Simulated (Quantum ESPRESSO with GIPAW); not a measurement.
# Reading a static ¹³C powder pattern: CaZnC₂O₆

CaZnC₂O₆, trigonal, space group R3̄ (No. 148). Shieldings were computed by the GIPAW method with PBEsol in Quantum ESPRESSO, after the atoms had been relaxed in the given cell. Shifts (zero: tetramethylsilane) follow from the shieldings by a line fitted to 5 measured values of other solids, which scatter about it by 0.8 ppm. The plot shows what the C site would give in a powder that doesn't spin, from the shielding tensor alone; couplings to other nuclei are left out, and 1.7 ppm of broadening is added.

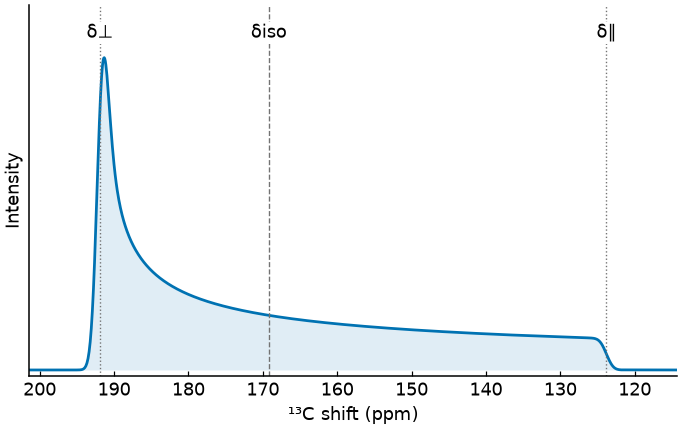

Each C atom has three O at 1.30 Å. Two of the three principal shifts coincide, so the pattern has one high edge at δ⊥ = 191.9 ppm, where the field lies across the unique axis, and runs out at δ∥ = 123.8 ppm, where it lies along it. Far more crystallites have the axis across the field than along it, which is why the edge at δ⊥ is the high one. The span is 68.1 ppm and the skew 1.00. Fast spinning at the magic angle would gather all this into one line at the mean, 169.2 ppm. Whether CaZnC₂O₆ takes this structure at room conditions isn't tested here.

Measured cost of this study's runs, whether or not they are used above (PBEsol, CaZnC2O6, 10 atoms, k-mesh 5×5×5, cutoff 55 Ry), all on 4 MPI ranks of Arm Neoverse V1, shared host:

| program | run | wall time |
| --- | --- | --- |
| Quantum ESPRESSO's pw.x | SCF | 4.1 min |
| Quantum ESPRESSO's gipaw.x | NMR shieldings | 27 min |

Each time is that of one step. Some steps read the files of earlier runs, which need not all be listed here.

[This study's Quantum ESPRESSO runs used a patched development version (8.0dev).]
